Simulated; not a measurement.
**CH₄O with CHN: structure and interaction energy**

Aim: relax the pair, then compute its interaction energy with counterpoise at many levels, up to CCSD(T).

Computed with an electronic-structure code, Gaussian basis. Level: PBE0-D4 structure, single points in def2-TZVPPD.

Levels: PBE-D4, revPBE-D4, BLYP-D4, r2SCAN-D4, B97M-V, PBE0-D4, B3LYP-D4, HSE06-D4, wB97X-V, wB97M-V, B2PLYP, Hartree-Fock, MP2, CCSD, CCSD(T). The reference is CCSD(T) extrapolated to the basis limit.

Cores are frozen in the correlated methods. B3LYP uses VWN-RPA correlation. B2PLYP carries no dispersion term here.

176 further runs of the same task are left out: 176 set aside as unsound or not needed. Runs told in other sessions of the task aren't counted.

### 1 The starting structure

The pair, from a GFN2-xTB docking trial: 9 atoms, charge 0, spin multiplicity 1.

Atoms are counted from 1 here; the program's logs count them from 0.

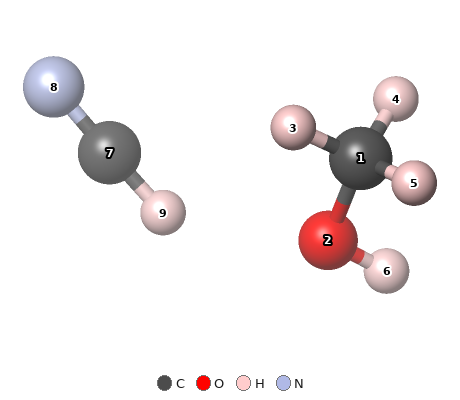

As it starts; carbon dark grey, oxygen red, hydrogen pink, nitrogen light blue; atoms are numbered from 1 in the order of the file.

Geometry (Å):

```xyz
9

C     0.0782    0.2827   -1.1803
O     0.0494   -1.0023   -0.5959
H     0.5142    0.9549   -0.4420
H    -0.9315    0.6287   -1.4226
H     0.6926    0.3006   -2.0830
H    -0.3009   -1.6270   -1.2389
C    -0.0261    0.1292    2.3112
N    -0.2001    0.9883    3.0381
H     0.1241   -0.6552    1.6134
```

Atoms 1 to 6 are fragment A (CH₄O), the rest fragment B (CHN).

### 2 A first relaxation in a small basis

Contents of pre/in.yaml:

```yaml
crystal:
  periodic: [false, false, false]
  atoms:
    - {symbol: C, position_ang: [0.078200, 0.282700, -1.180300]}
    - {symbol: O, position_ang: [0.049400, -1.002300, -0.595900]}
    - {symbol: H, position_ang: [0.514200, 0.954900, -0.442000]}
    - {symbol: H, position_ang: [-0.931500, 0.628700, -1.422600]}
    - {symbol: H, position_ang: [0.692600, 0.300600, -2.083000]}
    - {symbol: H, position_ang: [-0.300900, -1.627000, -1.238900]}
    - {symbol: C, position_ang: [-0.026100, 0.129200, 2.311200]}
    - {symbol: N, position_ang: [-0.200100, 0.988300, 3.038100]}
    - {symbol: H, position_ang: [0.124100, -0.655200, 1.613400]}
basis:
  gaussian: {orbitals: def2-SVP}
hamiltonian: {xc: pbe, dispersion: d4}
relax: {f_tol: 0.03, max_steps: 250}
```

Started as:

```sh
$ dft run in.yaml --threads 4 --pin off --events-out ev --progress --plain --max-ram 9574MiB
```

The program printed, shortened:

```text
Functional definition: PBE
  name "PBE"
  cite "Perdew, Burke & Ernzerhof, Phys. Rev. Lett. 77, 3865 (1996) doi:10.1103/PhysRevLett.77.3865"
  parent pbe
[...]
921 factors; their error is unknown
[...]
mean field -5679.89012071 eV, -208.7321119684 hartree, gradient 2.3e-5 eV, S^2 0.000000; 0 other end points of the search recorded, 0 dependent functions left out
[...]
reference -5679.89014851 eV, -208.7321129899 hartree; 16, 16 occupied and 65, 65 virtual orbitals, 921 factors
relax step   1: F+E_penalty+E_count = -5679.98287564 eV  Δ(F+E_penalty+E_count) = +0.000e0 eV  max|allowed force component| = 2.804e0 eV/Å  Δτ_max = 0.0000 Å  (26 SCF iters, accepted)
[...]
Atom 1 at     0.221292    -0.759055    -0.417880 Å, force     0.009891     0.002283    -0.007316 eV/Å
Atom 2 at     0.672574     1.158292    -0.963796 Å, force    -0.000983     0.001338     0.002230 eV/Å
Atom 3 at    -0.932532     0.611873    -1.554245 Å, force    -0.001350     0.003243    -0.003900 eV/Å
Atom 4 at     0.581673     0.020755    -2.347616 Å, force    -0.001581    -0.003768     0.000030 eV/Å
Atom 5 at    -0.296586    -1.519742    -0.738102 Å, force    -0.002649     0.002093     0.003471 eV/Å
Atom 6 at    -0.116346     0.057859     2.445543 Å, force    -0.000033     0.004421     0.007764 eV/Å
Atom 7 at    -0.270544     0.421847     3.545126 Å, force     0.000263    -0.001809    -0.003682 eV/Å
Atom 8 at     0.021836    -0.281734     1.401883 Å, force    -0.002679    -0.005287    -0.001181 eV/Å
Dipole moment:    -0.088317    -0.251797    -1.067661 e Å
```

Run time: 10 s. Hardware: 4 threads of Arm Neoverse V1, shared host.

The steps of the relaxation: (the energy doesn't fall at every step)

| step | energy from step 1 (eV) | largest force component (eV/Å) |
| --- | --- | --- |
| 1 | 0.0000 | 2.8042 |
| 2 | -0.1402 | 1.0298 |
| 3 | -0.1365 | 2.0459 |
| 4 | -0.1606 | 0.6665 |
| 5 | -0.1705 | 0.4745 |
| 6 | -0.1776 | 0.7392 |
| 7 | -0.1845 | 0.3381 |
| 8 | -0.1819 | 0.1591 |
| 9 | -0.1885 | 0.0850 |
| 10 | -0.1908 | 0.1557 |
| 11 | -0.1911 | 0.3899 |
| 12 | -0.1926 | 0.1104 |
| 13 | -0.1928 | 0.0704 |
| 14 | -0.1930 | 0.0099 |

Close pairs (by a distance rule), those that changed most:

| bond | before (Å) | after (Å) | change (Å) |
| --- | --- | --- | --- |
| C7–H9 | 1.061 | 1.106 | +0.046 |
| C7–N8 | 1.139 | 1.168 | +0.030 |
| C1–H5 | 1.092 | 1.114 | +0.022 |
| C1–H4 | 1.094 | 1.114 | +0.020 |
| C1–H3 | 1.090 | 1.108 | +0.018 |
| O2–H6 | 0.963 | 0.974 | +0.012 |
| C1–O2 | 1.412 | 1.421 | +0.009 |

### 3 Relaxation at PBE0-D4

Contents of relax/in.yaml:

```yaml
crystal:
  periodic: [false, false, false]
  atoms:
    - {symbol: C, position_ang: [0.118533, 0.289806, -1.370913]}
    - {symbol: O, position_ang: [0.221292, -0.759055, -0.417880]}
    - {symbol: H, position_ang: [0.672574, 1.158292, -0.963796]}
    - {symbol: H, position_ang: [-0.932532, 0.611873, -1.554245]}
    - {symbol: H, position_ang: [0.581673, 0.020755, -2.347616]}
    - {symbol: H, position_ang: [-0.296586, -1.519742, -0.738102]}
    - {symbol: C, position_ang: [-0.116346, 0.057859, 2.445543]}
    - {symbol: N, position_ang: [-0.270544, 0.421847, 3.545126]}
    - {symbol: H, position_ang: [0.021836, -0.281734, 1.401883]}
basis:
  gaussian: {orbitals: def2-TZVP}
hamiltonian: {xc: pbe0, dispersion: d4}
relax: {f_tol: 0.005, max_steps: 200}
```

Started as:

```sh
$ dft run in.yaml --threads 4 --pin off --events-out ev --progress --plain --max-ram 9574MiB
```

The program printed:

```text
Functional definition: PBE0
  name "PBE0"
  cite "Adamo & Barone, J. Chem. Phys. 110, 6158 (1999) doi:10.1063/1.478522"
[... 2 set-up lines as earlier in the session ...]
  parameter a = 0.25
  parameter kappa = 0.804
  parameter beta = 0.06672455060314922
  exchange = (1 - a)*pbe_x(kappa = kappa, mu = beta*pi^2/3) + a*exact_x
  correlation = pbe_c(beta = beta)
886 factors; their error is unknown
mean field evaluation 1: about -5680.1374 eV, gradient 5.9e1 eV
mean field evaluation 2: about -5672.6903 eV, gradient 8.4e1 eV
mean field evaluation 4: about -5686.8448 eV, gradient 5.2e0 eV
mean field evaluation 8: about -5686.8929 eV, gradient 1.2e-1 eV
mean field evaluation 16: about -5686.8963 eV, gradient 6.1e-5 eV
mean field -5686.89628061 eV, -208.9895835956 hartree, gradient 6.1e-5 eV, S^2 0.000000; 0 other end points of the search recorded, 0 dependent functions left out
the calculation of the forces begins
reference -5686.89630829 eV, -208.9895846129 hartree; 16, 16 occupied and 138, 138 virtual orbitals, 886 factors
relax step   1: F+E_penalty+E_count = -5686.97042820 eV  Δ(F+E_penalty+E_count) = +0.000e0 eV  max|allowed force component| = 2.388e0 eV/Å  Δτ_max = 0.0000 Å  (27 SCF iters, accepted)
these checks for a lower state are left out or cut short: starts, cluster_reference, orbital_swaps, neighbouring_geometries, increment
886 factors; their error is unknown
mean field -5686.95616260 eV, -208.9917842182 hartree, gradient 1.1e-5 eV, S^2 0.000000; 0 other end points of the search recorded, 0 dependent functions left out
the calculation of the forces begins
reference -5686.95619015 eV, -208.9917852306 hartree; 16, 16 occupied and 138, 138 virtual orbitals, 886 factors
relax step   2: F+E_penalty+E_count = -5687.03020854 eV  Δ(F+E_penalty+E_count) = -5.978e-2 eV  max|allowed force component| = 3.602e-1 eV/Å  Δτ_max = 0.0250 Å  (31 SCF iters, accepted)
these checks for a lower state are left out or cut short: starts, cluster_reference, orbital_swaps, neighbouring_geometries, increment
886 factors; their error is unknown
mean field -5686.96140347 eV, -208.9919768165 hartree, gradient 1.1e-5 eV, S^2 0.000000; 0 other end points of the search recorded, 0 dependent functions left out
the calculation of the forces begins
reference -5686.96143111 eV, -208.9919778326 hartree; 16, 16 occupied and 138, 138 virtual orbitals, 886 factors
relax step   3: F+E_penalty+E_count = -5687.03491340 eV  Δ(F+E_penalty+E_count) = -4.705e-3 eV  max|allowed force component| = 2.492e-2 eV/Å  Δτ_max = 0.0306 Å  (33 SCF iters, accepted)
these checks for a lower state are left out or cut short: starts, cluster_reference, orbital_swaps, neighbouring_geometries, increment
886 factors; their error is unknown
mean field evaluation 32: about -5686.9543 eV, gradient 1.4e0 eV
mean field -5686.96209708 eV, -208.9920023063 hartree, gradient 1.1e-5 eV, S^2 0.000000; 0 other end points of the search recorded, 0 dependent functions left out
the calculation of the forces begins
reference -5686.96212483 eV, -208.9920033260 hartree; 16, 16 occupied and 138, 138 virtual orbitals, 886 factors
relax step   4: F+E_penalty+E_count = -5687.03534234 eV  Δ(F+E_penalty+E_count) = -4.289e-4 eV  max|allowed force component| = 1.737e-2 eV/Å  Δτ_max = 0.0244 Å  (32 SCF iters, accepted)
these checks for a lower state are left out or cut short: starts, cluster_reference, orbital_swaps, neighbouring_geometries, increment
886 factors; their error is unknown
mean field -5686.96271743 eV, -208.9920251038 hartree, gradient 1.1e-5 eV, S^2 0.000000; 0 other end points of the search recorded, 0 dependent functions left out
the calculation of the forces begins
reference -5686.96274541 eV, -208.9920261318 hartree; 16, 16 occupied and 138, 138 virtual orbitals, 886 factors
relax step   5: F+E_penalty+E_count = -5687.03563877 eV  Δ(F+E_penalty+E_count) = -2.964e-4 eV  max|allowed force component| = 7.892e-2 eV/Å  Δτ_max = 0.0632 Å  (31 SCF iters, accepted)
these checks for a lower state are left out or cut short: starts, cluster_reference, orbital_swaps, neighbouring_geometries, increment
886 factors; their error is unknown
mean field -5686.96297618 eV, -208.9920346127 hartree, gradient 1.1e-5 eV, S^2 0.000000; 0 other end points of the search recorded, 0 dependent functions left out
the calculation of the forces begins
reference -5686.96300414 eV, -208.9920356401 hartree; 16, 16 occupied and 138, 138 virtual orbitals, 886 factors
relax step   6: F+E_penalty+E_count = -5687.03592804 eV  Δ(F+E_penalty+E_count) = -2.893e-4 eV  max|allowed force component| = 3.451e-2 eV/Å  Δτ_max = 0.0088 Å  (33 SCF iters, accepted)
these checks for a lower state are left out or cut short: starts, cluster_reference, orbital_swaps, neighbouring_geometries, increment
886 factors; their error is unknown
mean field -5686.96308015 eV, -208.9920384336 hartree, gradient 1.1e-5 eV, S^2 0.000000; 0 other end points of the search recorded, 0 dependent functions left out
the calculation of the forces begins
reference -5686.96310815 eV, -208.9920394625 hartree; 16, 16 occupied and 138, 138 virtual orbitals, 886 factors
relax step   7: F+E_penalty+E_count = -5687.03605340 eV  Δ(F+E_penalty+E_count) = -1.254e-4 eV  max|allowed force component| = 2.304e-2 eV/Å  Δτ_max = 0.0187 Å  (32 SCF iters, accepted)
these checks for a lower state are left out or cut short: starts, cluster_reference, orbital_swaps, neighbouring_geometries, increment
886 factors; their error is unknown
mean field evaluation 64: about -5686.9633 eV, gradient 5.4e-3 eV
mean field -5686.96334810 eV, -208.9920482804 hartree, gradient 1.1e-5 eV, S^2 0.000000; 0 other end points of the search recorded, 0 dependent functions left out
the calculation of the forces begins
reference -5686.96337617 eV, -208.9920493121 hartree; 16, 16 occupied and 138, 138 virtual orbitals, 886 factors
relax step   8: F+E_penalty+E_count = -5687.03622651 eV  Δ(F+E_penalty+E_count) = -1.731e-4 eV  max|allowed force component| = 1.401e-2 eV/Å  Δτ_max = 0.0333 Å  (31 SCF iters, accepted)
these checks for a lower state are left out or cut short: starts, cluster_reference, orbital_swaps, neighbouring_geometries, increment
886 factors; their error is unknown
mean field -5686.96348232 eV, -208.9920532128 hartree, gradient 1.2e-5 eV, S^2 0.000000; 0 other end points of the search recorded, 0 dependent functions left out
the calculation of the forces begins
reference -5686.96351054 eV, -208.9920542499 hartree; 16, 16 occupied and 138, 138 virtual orbitals, 886 factors
relax step   9: F+E_penalty+E_count = -5687.03619882 eV  Δ(F+E_penalty+E_count) = +2.769e-5 eV  max|allowed force component| = 5.703e-2 eV/Å  Δτ_max = 0.0628 Å  (31 SCF iters, rejected (line search))
these checks for a lower state are left out or cut short: starts, cluster_reference, orbital_swaps, neighbouring_geometries, increment
886 factors; their error is unknown
mean field -5686.96353733 eV, -208.9920552344 hartree, gradient 1.1e-5 eV, S^2 0.000000; 0 other end points of the search recorded, 0 dependent functions left out
the calculation of the forces begins
reference -5686.96356547 eV, -208.9920562687 hartree; 16, 16 occupied and 138, 138 virtual orbitals, 886 factors
relax step  10: F+E_penalty+E_count = -5687.03633460 eV  Δ(F+E_penalty+E_count) = -1.081e-4 eV  max|allowed force component| = 1.781e-2 eV/Å  Δτ_max = 0.0306 Å  (32 SCF iters, accepted)
these checks for a lower state are left out or cut short: starts, cluster_reference, orbital_swaps, neighbouring_geometries, increment
886 factors; their error is unknown
mean field -5686.96368244 eV, -208.9920605671 hartree, gradient 1.1e-5 eV, S^2 0.000000; 0 other end points of the search recorded, 0 dependent functions left out
the calculation of the forces begins
reference -5686.96371067 eV, -208.9920616046 hartree; 16, 16 occupied and 138, 138 virtual orbitals, 886 factors
relax step  11: F+E_penalty+E_count = -5687.03635998 eV  Δ(F+E_penalty+E_count) = -2.538e-5 eV  max|allowed force component| = 3.514e-2 eV/Å  Δτ_max = 0.0419 Å  (31 SCF iters, accepted)
these checks for a lower state are left out or cut short: starts, cluster_reference, orbital_swaps, neighbouring_geometries, increment
886 factors; their error is unknown
mean field -5686.96371220 eV, -208.9920616607 hartree, gradient 1.1e-5 eV, S^2 0.000000; 0 other end points of the search recorded, 0 dependent functions left out
the calculation of the forces begins
reference -5686.96374042 eV, -208.9920626979 hartree; 16, 16 occupied and 138, 138 virtual orbitals, 886 factors
relax step  12: F+E_penalty+E_count = -5687.03641675 eV  Δ(F+E_penalty+E_count) = -5.677e-5 eV  max|allowed force component| = 1.496e-2 eV/Å  Δτ_max = 0.0023 Å  (34 SCF iters, accepted)
these checks for a lower state are left out or cut short: starts, cluster_reference, orbital_swaps, neighbouring_geometries, increment
886 factors; their error is unknown
mean field evaluation 96: about -5686.9618 eV, gradient 1.0e-3 eV
mean field -5686.96376142 eV, -208.9920634697 hartree, gradient 1.1e-5 eV, S^2 0.000000; 0 other end points of the search recorded, 0 dependent functions left out
the calculation of the forces begins
reference -5686.96378965 eV, -208.9920645072 hartree; 16, 16 occupied and 138, 138 virtual orbitals, 886 factors
relax step  13: F+E_penalty+E_count = -5687.03644220 eV  Δ(F+E_penalty+E_count) = -2.545e-5 eV  max|allowed force component| = 5.516e-3 eV/Å  Δτ_max = 0.0098 Å  (33 SCF iters, accepted)
these checks for a lower state are left out or cut short: starts, cluster_reference, orbital_swaps, neighbouring_geometries, increment
886 factors; their error is unknown
mean field -5686.96384007 eV, -208.9920663599 hartree, gradient 1.1e-5 eV, S^2 0.000000; 0 other end points of the search recorded, 0 dependent functions left out
the calculation of the forces begins
reference -5686.96386833 eV, -208.9920673986 hartree; 16, 16 occupied and 138, 138 virtual orbitals, 886 factors
relax step  14: F+E_penalty+E_count = -5687.03646381 eV  Δ(F+E_penalty+E_count) = -2.162e-5 eV  max|allowed force component| = 2.778e-3 eV/Å  Δτ_max = 0.0222 Å  (32 SCF iters, accepted)
these checks for a lower state are left out or cut short: starts, cluster_reference, orbital_swaps, neighbouring_geometries, increment
886 factors; their error is unknown
mean field -5686.96390685 eV, -208.9920688142 hartree, gradient 1.1e-5 eV, S^2 0.000000; 0 other end points of the search recorded, 0 dependent functions left out
the calculation of the forces begins
reference -5686.96393514 eV, -208.9920698537 hartree; 16, 16 occupied and 138, 138 virtual orbitals, 886 factors
relax step  15: F+E_penalty+E_count = -5687.03646710 eV  Δ(F+E_penalty+E_count) = -3.287e-6 eV  max|allowed force component| = 1.361e-2 eV/Å  Δτ_max = 0.0289 Å  (32 SCF iters, accepted)
these checks for a lower state are left out or cut short: starts, cluster_reference, orbital_swaps, neighbouring_geometries, increment
886 factors; their error is unknown
mean field -5686.96390305 eV, -208.9920686746 hartree, gradient 1.1e-5 eV, S^2 0.000000; 0 other end points of the search recorded, 0 dependent functions left out
the calculation of the forces begins
reference -5686.96393133 eV, -208.9920697139 hartree; 16, 16 occupied and 138, 138 virtual orbitals, 886 factors
relax step  16: F+E_penalty+E_count = -5687.03647606 eV  Δ(F+E_penalty+E_count) = -8.960e-6 eV  max|allowed force component| = 2.044e-3 eV/Å  Δτ_max = 0.0042 Å  (34 SCF iters, accepted)
886 factors; their error is unknown
mean field evaluation 128: about -5686.9639 eV, gradient 1.1e-5 eV
mean field -5686.96390305 eV, -208.9920686746 hartree, gradient 1.1e-5 eV, S^2 0.000000; 1 other end points of the search recorded, 0 dependent functions left out
the calculation of the forces begins
reference -5686.96393133 eV, -208.9920697139 hartree; 16, 16 occupied and 138, 138 virtual orbitals, 886 factors
Total energy: -5687.03650434 eV, -208.9947367229 hartree
Atom 0 at     0.103688     0.297500    -1.412657 Å, force     0.000136     0.000812    -0.000893 eV/Å
Atom 1 at     0.015526    -0.706627    -0.418752 Å, force    -0.001009    -0.000577    -0.000935 eV/Å
Atom 2 at     0.483599     1.195672    -0.925963 Å, force    -0.000314    -0.000730    -0.001110 eV/Å
Atom 3 at    -0.873670     0.527320    -1.849526 Å, force     0.002044    -0.000514     0.000959 eV/Å
Atom 4 at     0.799007     0.017141    -2.210438 Å, force    -0.001675     0.000387     0.001895 eV/Å
Atom 5 at    -0.325396    -1.512232    -0.812714 Å, force     0.000764     0.000645     0.000254 eV/Å
Atom 6 at    -0.066202     0.052537     2.523057 Å, force     0.000559     0.000222     0.000918 eV/Å
Atom 7 at    -0.093260     0.395036     3.617043 Å, force    -0.000236    -0.000256    -0.000863 eV/Å
Atom 8 at    -0.043394    -0.266445     1.489950 Å, force    -0.000270     0.000010    -0.000225 eV/Å
Dipole moment:    -0.072833    -0.265738    -1.135337 e Å
```

It took 23 s on 4 threads of Arm Neoverse V1, shared host.

The steps of the relaxation:

| step | energy from step 1 (eV) | largest force component (eV/Å) |
| --- | --- | --- |
| 1 | 0.0000 | 2.3883 |
| 2 | -0.0598 | 0.3602 |
| 3 | -0.0645 | 0.0249 |
| 4 | -0.0649 | 0.0174 |
| 5 | -0.0652 | 0.0789 |
| 6 | -0.0655 | 0.0345 |
| 7 | -0.0656 | 0.0230 |
| 8 | -0.0658 | 0.0140 |
| 9 | -0.0658 | 0.0570 |
| 10 | -0.0659 | 0.0178 |
| 11 | -0.0659 | 0.0351 |
| 12 | -0.0660 | 0.0150 |
| 13 | -0.0660 | 0.0055 |
| 14 | -0.0660 | 0.0028 |
| 15 | -0.0660 | 0.0136 |
| 16 | -0.0660 | 0.0020 |

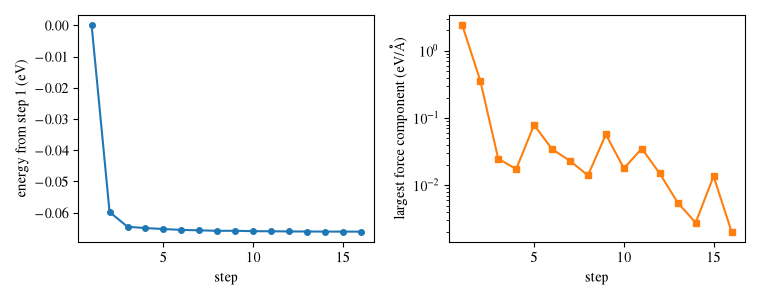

Energy and largest force along the relaxation.

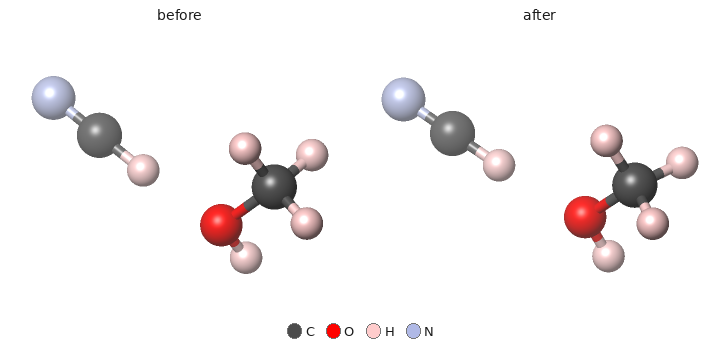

The geometry before (left) and after (right).

Distances of close pairs at the start and the end, largest changes first:

| bond | before (Å) | after (Å) | change (Å) |
| --- | --- | --- | --- |
| C7–H9 | 1.106 | 1.081 | -0.025 |
| C7–N8 | 1.168 | 1.147 | -0.022 |
| C1–H4 | 1.114 | 1.095 | -0.020 |
| C1–H5 | 1.114 | 1.095 | -0.019 |
| C1–H3 | 1.108 | 1.090 | -0.018 |
| O2–H6 | 0.974 | 0.959 | -0.015 |
| C1–O2 | 1.421 | 1.416 | -0.005 |

The shortest distance between the fragments is O2–H9, 1.96 Å.

Counterpoise needs three runs a level at this geometry: the pair (ab), and each fragment in the basis of the whole pair, with ghost atoms in place of the other (a, b).

(Continued in part 2 of 4.)
